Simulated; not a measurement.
**CHGeSi (quartet): relaxing a cheap start**

Where does this start of CHGeSi (quartet) end when it is relaxed?

The runs use an electronic-structure code, Gaussian basis; UKS PBE0/def2-TZVP.

## (1) The system as given

4 atoms, charge 0, spin multiplicity 4.

Atoms are counted from 1 here; the program's logs count them from 0.

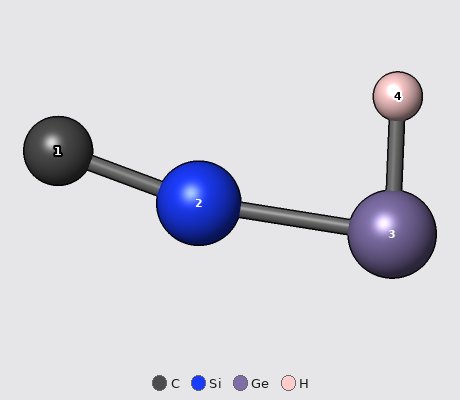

The starting geometry (carbon dark grey, silicon blue, germanium purple, hydrogen pink); atoms are numbered from 1 in the order of the file.

The start was built by rule and, where that kept it together, relaxed with GFN2-xTB. Sticks and bond lists go by distance. No spin-orbit coupling is included. 

## (2) The run

The input, in.yaml:

```yaml
crystal:
  periodic: [false, false, false]
  atoms:
    - {symbol: C, position_ang: [-3.025443, 0.570814, 0.003102]}
    - {symbol: Si, position_ang: [-1.318002, 0.065701, 0.000300]}
    - {symbol: Ge, position_ang: [0.996605, -0.140573, -0.000749]}
    - {symbol: H, position_ang: [0.953497, 1.498202, 0.008664]}
basis:
  gaussian: {orbitals: def2-TZVP}
magnetization: {spin_polarized: true, initial_magnetization: 3}
hamiltonian: {xc: pbe0}
relax: {f_tol: 0.004, max_steps: 80}
```

Started as:

```bash
$ dft run in.yaml --threads 1 --pin off --events-out ev --progress --plain --max-ram 2176MiB
```

What it wrote:

```text
Functional definition: PBE0
  name "PBE0"
  cite "Adamo & Barone, J. Chem. Phys. 110, 6158 (1999) doi:10.1063/1.478522"
  cite "Perdew, Burke & Ernzerhof, Phys. Rev. Lett. 77, 3865 (1996) doi:10.1103/PhysRevLett.77.3865"
  parent pbe
  parameter a = 0.25
  parameter kappa = 0.804
  parameter beta = 0.06672455060314922
  exchange = (1 - a)*pbe_x(kappa = kappa, mu = beta*pi^2/3) + a*exact_x
  correlation = pbe_c(beta = beta)
893 factors; their error is unknown
mean field evaluation 1: about -65420.8785 eV, gradient 3.7e1 eV
mean field evaluation 2: about -65335.9858 eV, gradient 8.9e1 eV
mean field evaluation 4: about -65428.9492 eV, gradient 1.1e1 eV
mean field evaluation 8: about -65430.0527 eV, gradient 3.8e-1 eV
mean field evaluation 16: about -65430.3683 eV, gradient 2.0e-3 eV
mean field evaluation 32: about -65430.3683 eV, gradient 6.0e-6 eV
mean field evaluation 64: about -65430.4271 eV, gradient 1.4e0 eV
mean field -65430.44928755 eV, -2404.5246609660 hartree, gradient 1.0e-6 eV, S^2 3.766142; 5 other end points of the search recorded, 0 dependent functions left out
the calculation of the forces begins
reference -65430.44931385 eV, -2404.5246619327 hartree; 28, 25 occupied and 94, 97 virtual orbitals, 893 factors
relax step   1: F+E_penalty+E_count = -65430.44928755 eV  Δ(F+E_penalty+E_count) = +0.000e0 eV  max|allowed force component| = 5.699e-1 eV/Å  Δτ_max = 0.0000 Å  (266 SCF iters, accepted)
these checks for a lower state are left out or cut short: starts, cluster_reference, orbital_swaps, neighbouring_geometries, increment
893 factors; their error is unknown
mean field -65430.50293068 eV, -2404.5266323148 hartree, gradient 9.5e-6 eV, S^2 3.762400; 1 other end points of the search recorded, 0 dependent functions left out
the calculation of the forces begins
reference -65430.50295702 eV, -2404.5266332826 hartree; 28, 25 occupied and 94, 97 virtual orbitals, 893 factors
relax step   2: F+E_penalty+E_count = -65430.50293068 eV  Δ(F+E_penalty+E_count) = -5.364e-2 eV  max|allowed force component| = 6.758e-1 eV/Å  Δτ_max = 0.1081 Å  (133 SCF iters, accepted)
these checks for a lower state are left out or cut short: starts, cluster_reference, orbital_swaps, neighbouring_geometries, increment
893 factors; their error is unknown
mean field evaluation 96: about -65430.5405 eV, gradient 1.1e-5 eV
mean field -65430.54054076 eV, -2404.5280144595 hartree, gradient 1.2e-5 eV, S^2 3.763476; 1 other end points of the search recorded, 0 dependent functions left out
the calculation of the forces begins
reference -65430.54056656 eV, -2404.5280154077 hartree; 28, 25 occupied and 94, 97 virtual orbitals, 893 factors
relax step   3: F+E_penalty+E_count = -65430.54054076 eV  Δ(F+E_penalty+E_count) = -3.761e-2 eV  max|allowed force component| = 8.638e-1 eV/Å  Δτ_max = 0.1952 Å  (138 SCF iters, accepted)
these checks for a lower state are left out or cut short: starts, cluster_reference, orbital_swaps, neighbouring_geometries, increment
893 factors; their error is unknown
mean field -65430.59250907 eV, -2404.5299242598 hartree, gradient 4.4e-6 eV, S^2 3.763331; 1 other end points of the search recorded, 0 dependent functions left out
the calculation of the forces begins
reference -65430.59253471 eV, -2404.5299252021 hartree; 28, 25 occupied and 94, 97 virtual orbitals, 893 factors
relax step   4: F+E_penalty+E_count = -65430.59250907 eV  Δ(F+E_penalty+E_count) = -5.197e-2 eV  max|allowed force component| = 2.514e-1 eV/Å  Δτ_max = 0.0656 Å  (125 SCF iters, accepted)
these checks for a lower state are left out or cut short: starts, cluster_reference, orbital_swaps, neighbouring_geometries, increment
893 factors; their error is unknown
mean field evaluation 128: about -65430.3360 eV, gradient 4.0e-3 eV
mean field -65430.64369806 eV, -2404.5318054205 hartree, gradient 4.4e-6 eV, S^2 3.763577; 1 other end points of the search recorded, 0 dependent functions left out
the calculation of the forces begins
reference -65430.64372345 eV, -2404.5318063535 hartree; 28, 25 occupied and 94, 97 virtual orbitals, 893 factors
relax step   5: F+E_penalty+E_count = -65430.64369806 eV  Δ(F+E_penalty+E_count) = -5.119e-2 eV  max|allowed force component| = 3.815e-1 eV/Å  Δτ_max = 0.1956 Å  (114 SCF iters, accepted)
these checks for a lower state are left out or cut short: starts, cluster_reference, orbital_swaps, neighbouring_geometries, increment
893 factors; their error is unknown
mean field evaluation 160: about -65430.2184 eV, gradient 1.0e1 eV
mean field -65430.73337333 eV, -2404.5351009260 hartree, gradient 2.7e-6 eV, S^2 3.896513; 1 other end points of the search recorded, 0 dependent functions left out
the calculation of the forces begins
reference -65430.73339804 eV, -2404.5351018341 hartree; 28, 25 occupied and 94, 97 virtual orbitals, 893 factors
relax step   6: F+E_penalty+E_count = -65430.73337333 eV  Δ(F+E_penalty+E_count) = -8.968e-2 eV  max|allowed force component| = 1.572e0 eV/Å  Δτ_max = 0.1985 Å  (111 SCF iters, accepted)
these checks for a lower state are left out or cut short: starts, cluster_reference, orbital_swaps, neighbouring_geometries, increment
893 factors; their error is unknown
mean field evaluation 192: about -65430.8285 eV, gradient 4.2e-2 eV
mean field -65430.82859194 eV, -2404.5386001452 hartree, gradient 1.1e-5 eV, S^2 3.880131; 1 other end points of the search recorded, 0 dependent functions left out
the calculation of the forces begins
reference -65430.82861660 eV, -2404.5386010516 hartree; 28, 25 occupied and 94, 97 virtual orbitals, 893 factors
relax step   7: F+E_penalty+E_count = -65430.82859194 eV  Δ(F+E_penalty+E_count) = -9.522e-2 eV  max|allowed force component| = 9.589e-1 eV/Å  Δτ_max = 0.0988 Å  (218 SCF iters, accepted)
these checks for a lower state are left out or cut short: starts, cluster_reference, orbital_swaps, neighbouring_geometries, increment
893 factors; their error is unknown
mean field -65430.86023741 eV, -2404.5397630949 hartree, gradient 1.4e-5 eV, S^2 3.873098; 0 other end points of the search recorded, 0 dependent functions left out
the calculation of the forces begins
reference -65430.86026195 eV, -2404.5397639967 hartree; 28, 25 occupied and 94, 97 virtual orbitals, 893 factors
relax step   8: F+E_penalty+E_count = -65430.86023741 eV  Δ(F+E_penalty+E_count) = -3.165e-2 eV  max|allowed force component| = 3.896e-1 eV/Å  Δτ_max = 0.0613 Å  (46 SCF iters, accepted)
these checks for a lower state are left out or cut short: starts, cluster_reference, orbital_swaps, neighbouring_geometries, increment
893 factors; their error is unknown
mean field -65430.86369380 eV, -2404.5398901147 hartree, gradient 1.0e-5 eV, S^2 3.874153; 0 other end points of the search recorded, 0 dependent functions left out
the calculation of the forces begins
reference -65430.86371834 eV, -2404.5398910166 hartree; 28, 25 occupied and 94, 97 virtual orbitals, 893 factors
relax step   9: F+E_penalty+E_count = -65430.86369380 eV  Δ(F+E_penalty+E_count) = -3.456e-3 eV  max|allowed force component| = 9.055e-2 eV/Å  Δτ_max = 0.0114 Å  (48 SCF iters, accepted)
these checks for a lower state are left out or cut short: starts, cluster_reference, orbital_swaps, neighbouring_geometries, increment
893 factors; their error is unknown
mean field -65430.86407318 eV, -2404.5399040567 hartree, gradient 9.9e-6 eV, S^2 3.875658; 0 other end points of the search recorded, 0 dependent functions left out
the calculation of the forces begins
reference -65430.86409774 eV, -2404.5399049592 hartree; 28, 25 occupied and 94, 97 virtual orbitals, 893 factors
relax step  10: F+E_penalty+E_count = -65430.86407318 eV  Δ(F+E_penalty+E_count) = -3.794e-4 eV  max|allowed force component| = 1.412e-2 eV/Å  Δτ_max = 0.0047 Å  (46 SCF iters, accepted)
these checks for a lower state are left out or cut short: starts, cluster_reference, orbital_swaps, neighbouring_geometries, increment
893 factors; their error is unknown
mean field evaluation 224: about -65430.5522 eV, gradient 3.3e-1 eV
mean field -65430.86410057 eV, -2404.5399050634 hartree, gradient 2.7e-5 eV, S^2 3.876082; 0 other end points of the search recorded, 0 dependent functions left out
the calculation of the forces begins
reference -65430.86412513 eV, -2404.5399059659 hartree; 28, 25 occupied and 94, 97 virtual orbitals, 893 factors
relax step  11: F+E_penalty+E_count = -65430.86410057 eV  Δ(F+E_penalty+E_count) = -2.739e-5 eV  max|allowed force component| = 6.597e-3 eV/Å  Δτ_max = 0.0032 Å  (47 SCF iters, accepted)
these checks for a lower state are left out or cut short: starts, cluster_reference, orbital_swaps, neighbouring_geometries, increment
893 factors; their error is unknown
mean field -65430.86410349 eV, -2404.5399051705 hartree, gradient 9.7e-6 eV, S^2 3.876055; 0 other end points of the search recorded, 0 dependent functions left out
the calculation of the forces begins
reference -65430.86412804 eV, -2404.5399060730 hartree; 28, 25 occupied and 94, 97 virtual orbitals, 893 factors
relax step  12: F+E_penalty+E_count = -65430.86410349 eV  Δ(F+E_penalty+E_count) = -2.914e-6 eV  max|allowed force component| = 8.591e-4 eV/Å  Δτ_max = 0.0008 Å  (35 SCF iters, accepted)
893 factors; their error is unknown
mean field evaluation 256: about -65430.8641 eV, gradient 6.8e-3 eV
mean field -65430.86410349 eV, -2404.5399051705 hartree, gradient 9.7e-6 eV, S^2 3.876055; 4 other end points of the search recorded, 0 dependent functions left out
the calculation of the forces begins
reference -65430.86412804 eV, -2404.5399060730 hartree; 28, 25 occupied and 94, 97 virtual orbitals, 893 factors
Total energy: -65430.86412804 eV, -2404.5399060730 hartree
Atom 0 at    -2.642369     0.792411     0.004398 Å, force     0.000331    -0.000159    -0.000001 eV/Å
Atom 1 at    -1.059636     0.077623     0.000384 Å, force    -0.000435    -0.000222    -0.000001 eV/Å
Atom 2 at     1.174834    -0.164031    -0.000873 Å, force     0.000105    -0.000478    -0.000003 eV/Å
Atom 3 at     0.133827     1.288141     0.007409 Å, force    -0.000000     0.000859     0.000005 eV/Å
Dipole moment:     0.335978    -0.124617    -0.000696 e Å
```

It took 2.6 min on 1 thread of Intel Xeon Platinum 8488C, shared host; peak memory 0.47 GiB.

Relaxation path:

| step | energy from step 1 (eV) | largest force component (eV/Å) |
| --- | --- | --- |
| 1 | 0.0000 | 0.5699 |
| 2 | -0.0536 | 0.6758 |
| 3 | -0.0913 | 0.8638 |
| 4 | -0.1432 | 0.2514 |
| 5 | -0.1944 | 0.3815 |
| 6 | -0.2841 | 1.5720 |
| 7 | -0.3793 | 0.9589 |
| 8 | -0.4109 | 0.3896 |
| 9 | -0.4144 | 0.0906 |
| 10 | -0.4148 | 0.0141 |
| 11 | -0.4148 | 0.0066 |
| 12 | -0.4148 | 0.0009 |

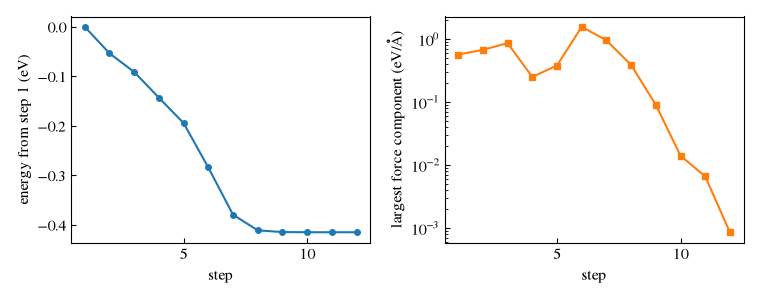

Energy and largest force along the relaxation.

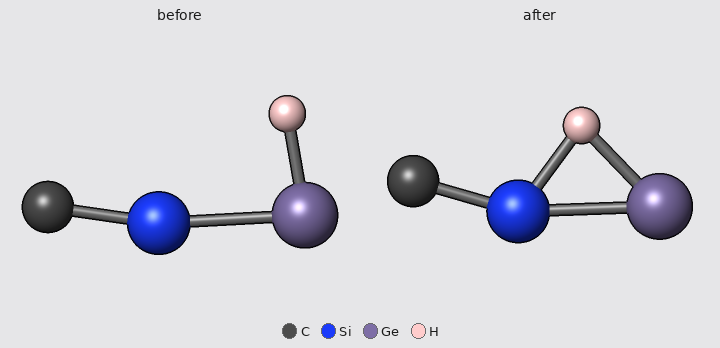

Before and after, at one scale.

Bond lengths before and after, largest changes first:

| bond | before (Å) | after (Å) | change (Å) |
| --- | --- | --- | --- |
| Si2–H4 | 2.685 | 1.700 | -0.986 |
| Ge3–H4 | 1.639 | 1.787 | +0.147 |
| Si2–Ge3 | 2.324 | 2.247 | -0.076 |
| C1–Si2 | 1.781 | 1.737 | -0.044 |

Mulliken charges at the end point, from the report:

| atom | value (e) |
| --- | --- |
| C1 | -0.16 |
| Si2 | 0.07 |
| Ge3 | 0.01 |
| H4 | 0.07 |

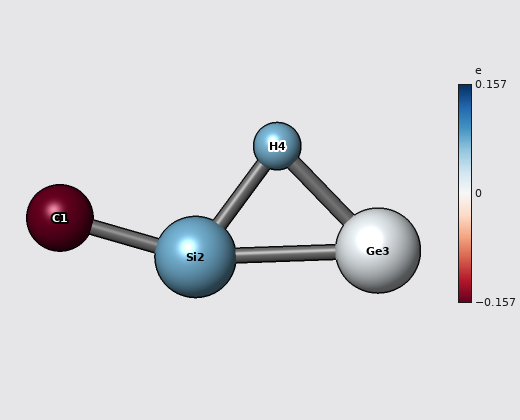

Mulliken charges at the end point, from the report, as colours on the atoms.

At the end: Bond lengths: C1–Si2 1.737 Å, Si2–Ge3 2.247 Å, Si2–H4 1.700 Å, Ge3–H4 1.787 Å. Angles: C1–Si2–Ge3 161.9°, C1–Si2–H4 110.3°, Ge3–Si2–H4 51.6°, Si2–Ge3–H4 48.2°, Si2–H4–Ge3 80.2°.

## (3) Summary of results

| quantity | value |
| --- | --- |
| steps | 12 |
| energy gained | 0.415 eV |
| shift from the start (rms) | 0.502 Å |
| total energy | -65430.8641 eV |
| dipole moment | 1.72 D |
| ⟨S²⟩ | 3.876 |

What this shows: By distance, Si2–H4 formed. Si2–H4 went from 2.685 to 1.700 Å. The determinant is spin-contaminated (excess 0.13). No vibrations were run, so this is a stationary point, not a proven minimum, and this spin need not be the ground state's.
